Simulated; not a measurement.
# SiC (P6_3mc): V_C (site 1), q = −2, part 2 of 2

Wanted: the geometry of V_C (site 1) at charge −2 in SiC (P6_3mc), and the states that it brings. We take a cell of 108 host atoms with 1 C taken out.

Plane-wave PAW DFT, r2SCAN; relaxation and single points of a defect supercell at fixed charge in a uniform background.

So far: Starting point; Relaxation, r2SCAN.

**2. Relaxation, r2SCAN (continued)**

Level of this step: plane-wave PAW DFT, r2SCAN; relaxation of all atoms of a defect supercell at fixed charge in a uniform background; PAW set soft_1.

The steps of the relaxation:

| step | energy less that of the first step (eV) | largest force component (eV/Å) |
| --- | --- | --- |
| 1 | 0.0000 | 2.6308 |
| 2 | -3.0730 | 1.7467 |
| 3 | -4.2801 | 0.4530 |
| 4 | -4.3797 | 0.2029 |
| 5 | -4.2914 | 0.8248 |
| 6 | -4.3946 | 0.0507 |
| 7 | -4.3958 | 0.0333 |
| 8 | -4.3960 | 0.0138 |

Relaxation step 5 was tried and not accepted.

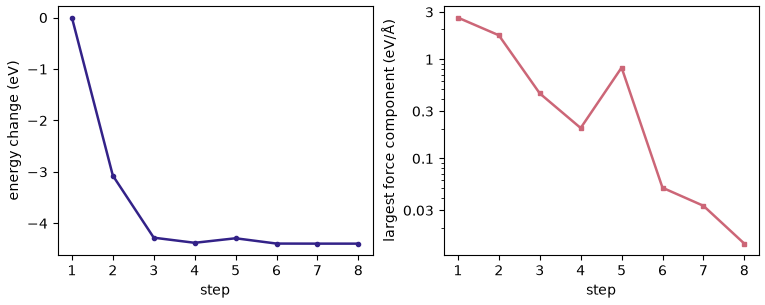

Energy and largest force along the relaxation.

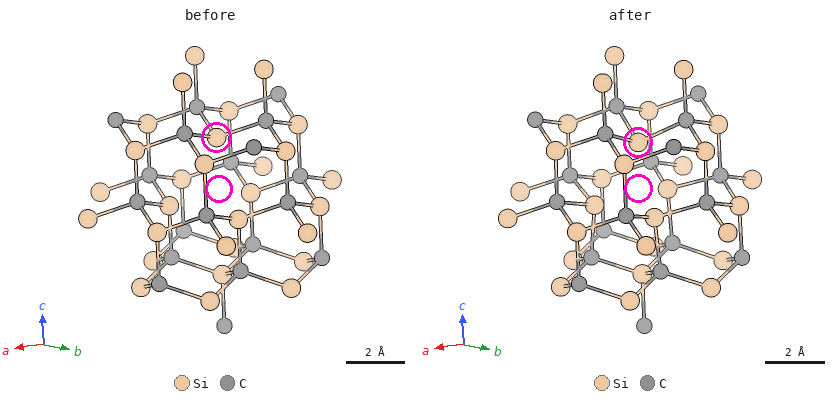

Before and after: the atoms that start within 5 Å of the centre. Si51, which moves most, is ringed if it is among them. A ring with no atom in it marks the empty centre.

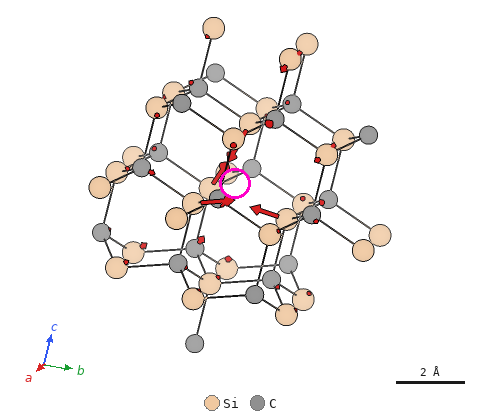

Displacements in the relaxation from the typed sites near the centre, exaggerated, the mean shift taken out; the longest in the cell stands for 0.25 Å. A ring marks the centre wherever it is empty.

The atoms that moved most (Å, from the sites as typed, ahead of the random displacement, the mean shift of all atoms taken out):

| atom | dx | dy | dz | length |
| --- | --- | --- | --- | --- |
| Si51 | -0.083 | -0.068 | -0.223 | 0.248 |
| Si53 | 0.132 | 0.067 | 0.169 | 0.224 |
| Si88 | -0.141 | 0.167 | 0.041 | 0.223 |
| Si100 | 0.077 | -0.164 | 0.024 | 0.183 |
| C92 | -0.043 | -0.031 | -0.041 | 0.067 |
| C56 | 0.016 | 0.022 | 0.053 | 0.059 |
| Si84 | -0.018 | -0.020 | -0.051 | 0.057 |
| Si2 | 0.002 | 0.032 | 0.037 | 0.049 |

The largest force component ends at 0.0138 eV/Å, within the tolerance of 0.02 eV/Å. The energy fell by 4.40 eV, counted from the randomly displaced start.

Neighbours of the ideal centre at the end:

| atom | distance (Å) |
| --- | --- |
| Si51 | 1.638 |
| Si88 | 1.657 |
| Si53 | 1.661 |
| Si100 | 1.700 |
| C92 | 2.971 |
| C56 | 2.983 |
| C47 | 2.992 |
| C70 | 3.001 |
| C57 | 3.031 |
| C23 | 3.041 |
| C91 | 3.043 |
| C94 | 3.046 |
| C11 | 3.050 |
| C45 | 3.055 |

**3. Single point**

The relaxed structure is kept and the sampling changed to a 2×2×2 shifted mesh. This run also reports how far each state near the gap is spread, and the spin density at the nuclei.

The sampling is now a 2×2×2 shifted mesh.

File qm2_M2.point/input.yaml:

```yaml
crystal:
  checkpoint: "../qm2_M2.relax.run"
  host: checkpoint
total_charge: -2
basis:
  ecutwfc: 500
  xc_grid: 2
hamiltonian:
  xc: r2scan
  pseudopotentials: { kind: paw, paw: { folder: soft_1 } }
kpoints:
  mp_grid: { grid: [2, 2, 2], shift: [0.5, 0.5, 0.5] }
magnetization:
  spin_polarized: true
  initial_magnetization: 2
  spin_locking: { lock_magnetization: hard }
scf:
  occupations: { method: fermi_dirac, width: 0.01 }
  max_iter: 80
output:
  forces: true
  eigenvalues: true
  charged_corrections:
    epsilon: [7.09, 7.09, 7.35]
    static_epsilon: [10.43, 10.43, 10.95]
    defect_position: [0.555556, 0.444444, 0.541528]
  eigenstates: { localisation: true }
  populations: true
  efg: {}
  band_densities: [{ bands: [v1, v1] }, { bands: [c1, c1] }]
  write_density: true
  write_potential: true
  volumetric_format: npy
checkpoint:
  read: "../qm2_M2.relax.run"
  write: "../qm2_M2.point.run"
  compress: false
  write_wavefunctions: false
  write_every: 100000
```

Started as:

```
dft run input.yaml --threads 4 --pin off --max-ram 15073MiB --backend cpu --events-out ev --progress --plain --runs-dir out
```

Numbers of over 12 decimals in the logs are rounded to 6 here.

The program printed:

```text
[...]
crystal.checkpoint: the structure is that of <dir>, a `relax` run, at its step 8: its result, under r2scan at a charge of -2 e; 107 atoms read, 0 with a starting moment; crystal.structure_sha256 for this input is
[...]
Crystal: 107 atoms, lattice volume = 1066.620 Å³
Basis set: ecut = 500 eV, 27187 PW (Γ), exchange–correlation on 144×144×240 points (8 copies of the dense FFT grid, shifted against one another)
Bands: 323, of which v1, the nominal top of the filled ones, is band 215 counted from 1 (214 counted from 0)
Symmetry: 1 space group operations
[...]
k-points: 4 of 8 (time reversal used)
[...]
Stability of the state it starts from, as read at its close in the collinear treatment: not read, because the mixer in use, unlike msr1, does not test its closes by its own steps (another_mixer); its run was given moments
Starting moments: Σ|m| = 2 μB on 107 of 107 sites; this step starts from the density that it was given
[...]
SCF iter  11: F=-47849.534344 eV  HF=-47849.534344 eV  |F-HF|=2.00e-9  |Δ(HF+E_count)|=   9.50e-9  Δρ=4.95e-7 (↑4.72e-7 ↓4.95e-7)  dr2=7.16e-9  dr2_τ=3.06e-11  dr2_m=1.62e-10  M=2.000 μB ∫|m|=2.171 μB  ethr=5.68e-12  ⟨swp⟩=8.0  Hψ=12871  notcnv=0
SCF 1 converged in 11 iterations: F = -47849.534344 eV  dr2 = 7.16e-9
[...]
this state was not tested for a lower state beside it, because the mixer in use, unlike msr1, does not test its closes by its own steps (another_mixer; see scf.mixing.algorithm and scf.lower_state_search)
SCF converged after 11 iterations
Magnetization: 2.0000 μB (216.0000 up, 214.0000 down)
Absolute magnetization: 2.1763 μB (∫|ρ↑−ρ↓|, with the PAW one-centre terms)
[...]
Per-site moments (μB) at R_I (Å): [(0.000106496, 0.762649), (0.00290422, 0.763753), (2.4107410611788492e-5, 0.760264), [... 104 left out ...]
Free energy (F): -47849.534344 eV
[...]
Internal energy: -47849.534344 eV  (E = F + TS)
E sigma→0 (E₀):  -47849.534344 eV
Fermi energy:    12.224555 (↑ 12.229046, ↓ 12.136604) eV
[...]
--- Forces (eV/Å), atoms counted from 1 ---
  atom   1  Si     0.05614418    -0.02488319     0.05695947
  atom   2  Si    -0.03474193     0.03156282     0.01264803
  [... 20 atoms left out ...]
  atom  23  C     -0.02050912     0.04203580    -0.05238552
  [... 23 atoms left out ...]
  atom  47  C     -0.04349992    -0.03461058     0.01067498
  [... 3 atoms left out ...]
  atom  51  Si    -0.04582407     0.07850053     0.16797964
  [... 1 atom left out ...]
  atom  53  Si    -0.04052950     0.04396205    -0.05424770
  [... 2 atoms left out ...]
  atom  56  C      0.04037719    -0.04067624    -0.02373277
  atom  57  C     -0.06915315     0.07642798     0.04766207
  [... 12 atoms left out ...]
  atom  70  C     -0.04127393    -0.00159964    -0.06401572
  [... 17 atoms left out ...]
  atom  88  Si     0.02687381    -0.11442846    -0.13045918
  [... 3 atoms left out ...]
  atom  92  C      0.02857217     0.07587682    -0.05547131
  [... 7 atoms left out ...]
  atom 100  Si    -0.08968196     0.03017453    -0.08334193
  [... 7 atoms left out ...]
  max |Σ_I F_I| component: 4.02e-2 eV/Å
--- PAW observables at the nuclei: V_zz in 10²¹ V/m², potentials from the cell's mean, atoms counted from 1 ---
  [... 44 lines on atoms farther from the defect left out ...]
  atom  23  C  V_zz =    -0.271815   η = 0.1470   by run symmetry: allowed
            electrostatic potential = -419.721473 V   contact ρ = 865.672151 e/Å³   contact ρ_s (e/Å³): all electrons +0.174593, valence +0.192889
  [... 46 lines on atoms farther from the defect left out ...]
  atom  47  C  V_zz =    +0.695159   η = 0.3956   by run symmetry: allowed
[...]
atom  51  Si V_zz =    -1.834967   η = 0.6108   by run symmetry: allowed
[...]
atom  53  Si V_zz =    -1.562855   η = 0.9702   by run symmetry: allowed
[...]
atom  56  C  V_zz =    +0.786918   η = 0.1979   by run symmetry: allowed
[...]
atom  57  C  V_zz =    -0.246695   η = 0.8491   by run symmetry: allowed
[...]
atom  70  C  V_zz =    +0.721053   η = 0.3266   by run symmetry: allowed
[...]
atom  88  Si V_zz =    +1.078694   η = 0.9893   by run symmetry: allowed
[...]
atom  92  C  V_zz =    +0.670971   η = 0.2985   by run symmetry: allowed
[...]
atom 100  Si V_zz =    -1.721267   η = 0.6796   by run symmetry: allowed
[...]
F Makov-Payne    = n/a  (the rows are of the electrons' constant alone; dft place-levels tells what screens the charge)
[...]
--- Band table (eV; the first three rows and the last of 8) ---
[...]
[... further k-points left out ...]
--- Löwdin populations: 107 sites ---
  site symbol       q [e]    m [muB]
     0     Si      2.9168     0.0002
     1     Si      2.9227     0.0115
  [... 20 atoms left out ...]
    22      C      4.9973     0.0350
  [... 23 atoms left out ...]
    46      C      4.9823     0.0666
  [... 3 atoms left out ...]
    50     Si      3.3888     0.2736
  [... 1 atom left out ...]
    52     Si      3.3740     0.3014
  [... 2 atoms left out ...]
    55      C      4.9898     0.0462
    56      C      4.9929     0.0327
  [... 12 atoms left out ...]
    69      C      4.9798     0.0640
  [... 17 atoms left out ...]
    87     Si      3.3768     0.3231
  [... 3 atoms left out ...]
    91      C      4.9786     0.0620
  [... 7 atoms left out ...]
    99     Si      3.3853     0.2871
  [... 7 atoms left out ...]
  spilling = 0.010834 (of n_electrons = 430.000000)
--- Band densities, each state counted as filled ---
  window                                       electrons  max residual (eV)  cut levels
  bands: [v1, v1]                    1.000000 + 1.000000             2.0e-4           0
  bands: [c1, c1]                    1.000000 + 1.000000             2.0e-4           0
```

Run time: 9.5 min. Hardware: 4 threads of Arm Neoverse V2, shared host; peak memory 8.8 GiB; 35 min of CPU time.

Under r2SCAN at a 2×2×2 shifted mesh the largest force component on this structure is 0.17 eV/Å, so it isn't at rest in these settings.

States next to the filling edge at the first k-point, on the run's own zero (eigenstates.tsv). The participation number counts the atoms that a state is spread over, of 107; bands count from 0.

| spin | band | energy (eV) | occupation | participation | largest share on | share |
| --- | --- | --- | --- | --- | --- | --- |
| down | 208 | 9.307 | 1.00 | 60.3 | C103 | 0.04 |
| down | 209 | 9.373 | 1.00 | 57.8 | C57 | 0.06 |
| down | 210 | 9.417 | 1.00 | 71.4 | C47 | 0.03 |
| down | 211 | 9.513 | 1.00 | 52.6 | C11 | 0.05 |
| down | 212 | 9.602 | 1.00 | 75.2 | C9 | 0.02 |
| down | 213 | 11.495 | 1.00 | 13.4 | Si100 | 0.15 |
| down | 214 | 12.579 | 0.00 | 60.3 | Si51 | 0.06 |
| down | 215 | 12.657 | 0.00 | 73.3 | Si88 | 0.04 |
| down | 216 | 12.843 | 0.00 | 49.2 | Si88 | 0.08 |
| down | 217 | 12.957 | 0.00 | 41.8 | Si51 | 0.09 |
| down | 218 | 13.178 | 0.00 | 64.5 | Si51 | 0.04 |
| up | 210 | 9.390 | 1.00 | 71.6 | C47 | 0.03 |
| up | 211 | 9.483 | 1.00 | 54.2 | C11 | 0.05 |
| up | 212 | 9.576 | 1.00 | 76.6 | C9 | 0.02 |
| up | 213 | 11.258 | 1.00 | 11.8 | Si100 | 0.18 |
| up | 214 | 11.714 | 1.00 | 12.7 | Si88 | 0.19 |
| up | 215 | 11.778 | 1.00 | 14.9 | Si51 | 0.14 |
| up | 216 | 12.699 | 0.00 | 80.8 | Si99 | 0.02 |
| up | 217 | 12.757 | 0.00 | 74.3 | Si75 | 0.02 |
| up | 218 | 13.012 | 0.00 | 79.1 | Si51 | 0.03 |
| up | 219 | 13.183 | 0.00 | 73.1 | Si100 | 0.03 |
| up | 220 | 13.332 | 0.00 | 94.7 | Si99 | 0.02 |

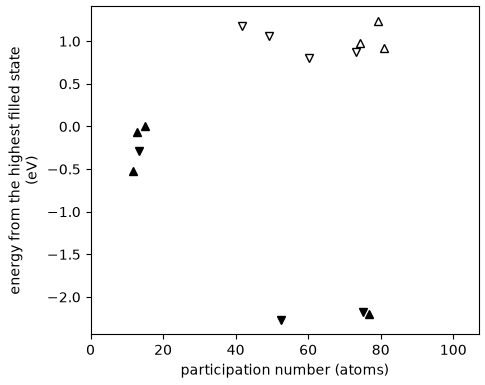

States next to the filling edge at the first k-point: energy against spread. Filled marks are occupied, open marks empty; triangles up and down are the spins.

Under r2SCAN at the first k-point of a 2×2×2 shifted mesh, the highest filled state is spin up, spread over 15 of 107 atoms, and the lowest empty one, 0.80 eV above it, is spin down, spread over 60 of 107 atoms.

Valence electrons by atom (Löwdin), nearest atoms first, with the excess over far atoms of the same element, which can also hold differences between inequivalent host sites (the log counts sites from 0):

| atom | distance from the centre (Å) | electrons | excess |
| --- | --- | --- | --- |
| Si51 | 1.64 | 3.389 | 0.460 |
| Si88 | 1.66 | 3.377 | 0.448 |
| Si53 | 1.66 | 3.374 | 0.445 |
| Si100 | 1.70 | 3.385 | 0.457 |
| C92 | 2.97 | 4.979 | -0.033 |
| C56 | 2.98 | 4.990 | -0.022 |
| C47 | 2.99 | 4.982 | -0.030 |
| C70 | 3.00 | 4.980 | -0.032 |

The largest moments in the atoms' spheres: Si88 0.08, Si53 0.07, Si100 0.06, Si51 0.06, C47 0.05, C70 0.05 μB.

Contact couplings A = (2/3) μ0 ge μB gN μN ρs / (2S h), for each element's most abundant magnetic isotope:

| atom | isotope | distance from the centre (Å) | contact spin density (e/Å³) | A (MHz) |
| --- | --- | --- | --- | --- |
| Si88 | 29Si | 1.66 | 2.89 | -190.6 |
| Si53 | 29Si | 1.66 | 2.82 | -185.4 |
| Si100 | 29Si | 1.70 | 2.32 | -153.0 |
| Si51 | 29Si | 1.64 | 2.26 | -148.8 |
| C47 | 13C | 2.99 | 0.505 | 42.1 |
| C70 | 13C | 3.00 | 0.460 | 38.3 |
| C92 | 13C | 2.97 | 0.431 | 35.9 |
| C56 | 13C | 2.98 | 0.376 | 31.3 |
| Si76 | 29Si | 4.66 | 0.471 | -31.0 |
| C94 | 13C | 3.05 | 0.218 | 18.2 |

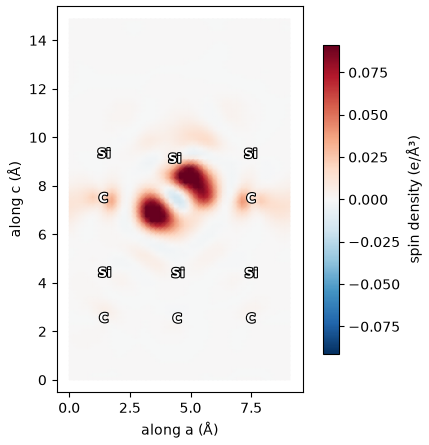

Spin density in the ac plane at fractional y = 0.444, through the centre, with atoms of Si and C within 0.45 Å of it.

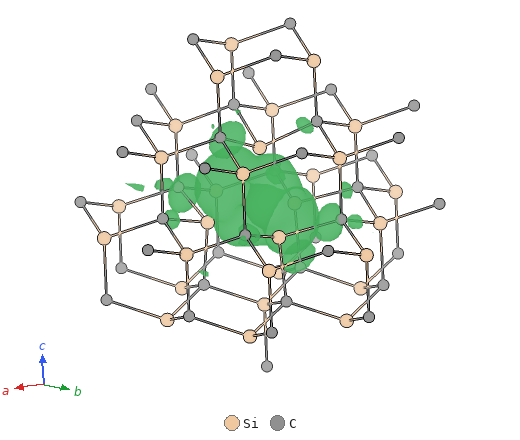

Surface of spin density = 0.029 e/Å³, which holds about 50 % of the integral of its size. Atoms within 5.5 Å of the centre are drawn.

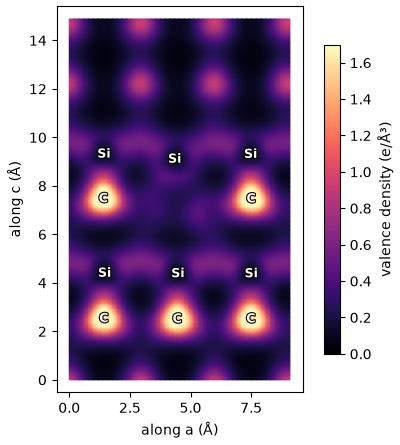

Valence density in the ac plane at fractional y = 0.444, through the centre, with atoms of Si and C within 0.45 Å of it. It is the smooth field of the valence electrons, not physical close to the nuclei.

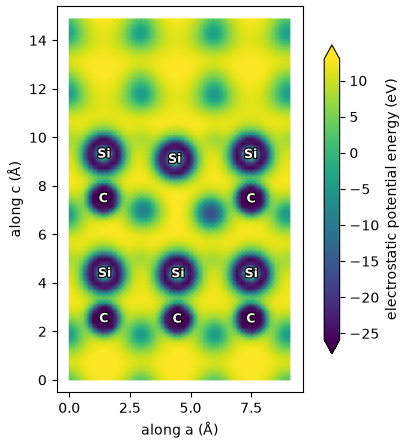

Electrostatic potential energy in the ac plane at fractional y = 0.444, through the centre, with atoms of Si and C within 0.45 Å of it. With pseudopotentials it is smooth inside the atoms' cores, unlike the true potential.

From the caveats of place-levels on the r2SCAN run of this state at a 2×2×2 shifted mesh, each cut to its opening words:

- charge −2 (2 μB): it parts from the run at its places by a charge that spreads by about 1.4 Å along one vector (1.4 Å or more is wide), by its potential at epsilon [7.09, 7.09, [...]
- charge −2 (2 μB): a band-filling correction moves a carrier to the host's band edge, which changes its energy by -0.047 eV
- charge −2 (2 μB): flagged: stability check not made

**4. Results**

| Property | Result |
| --- | --- |
| charge | −2 |
| total moment | 2.00 μB, locked in the input |
| energy gained in the first finished relaxation of this state as set up | 4.40 eV, from the randomly displaced start |
| largest displacement from the ideal sites | 0.25 Å |
| atoms nearest to the centre | Si 1.64, Si 1.66, Si 1.66, Si 1.70, C 2.97, C 2.98, C 2.99, C 3.00, C 3.03, C 3.04 Å |
| highest filled state at the first k-point | spin up, spread over 15 of 107 atoms |
| lowest empty state at the first k-point | 0.80 eV above it, spin down, spread over 60 of 107 atoms |

In words: At charge −2 the cell relaxes by 4.40 eV from its start (a figure that depends in part on that start) in its first finished relaxation; after the last one (r2SCAN) atoms stand up to 0.25 Å from the ideal sites; at the first k-point the highest filled state is spread over 15 of 107 atoms and the lowest empty one lies 0.80 eV above it. place-levels (r2SCAN) holds charge −2 at 2 μB (lowest) and 0 μB (0.06 eV over the lowest), and puts (−1/−2) at 2.55 eV (with band filling) above the valence top, with a gap of 2.37 eV. The energy fell by 4.396 eV from the randomly displaced start; against the sites as typed, Si51 ends farthest off, by 0.25 Å, once the mean shift is taken out. Against a neutral run at the same places, place-levels reads the difference in charge as wide (1.38 Å where it is widest against the cell, wide from 1.36 Å); the carrier so read can be that of either run. Under r2SCAN at a 2×2×2 shifted mesh, the place-levels run that reads this state adds a band-filling term of -0.05 eV, which it does where it finds carriers beyond a band edge of the host. Keep in mind: r2SCAN makes the gap too small and tends to spread out bound carriers; force components of up to 0.17 eV/Å remain in a run at the final settings.

[Logs are printed without paths, hosts, clocks, repeated set-up lines and the standing remarks that a program may print on its own settings, such as how far it seeks lower states.]

[Hosts, paths, dates, database ids (printed as entryN), source tags and the programs' standing remarks are cut or masked in the printed files.]

[A defect's name tells the site on which it was built; relaxed atoms can leave that site.]

[For some hosts the program warned that the k-mesh of the response run may be too coarse for force constants and the static dielectric constant; such warnings are not shown here.]
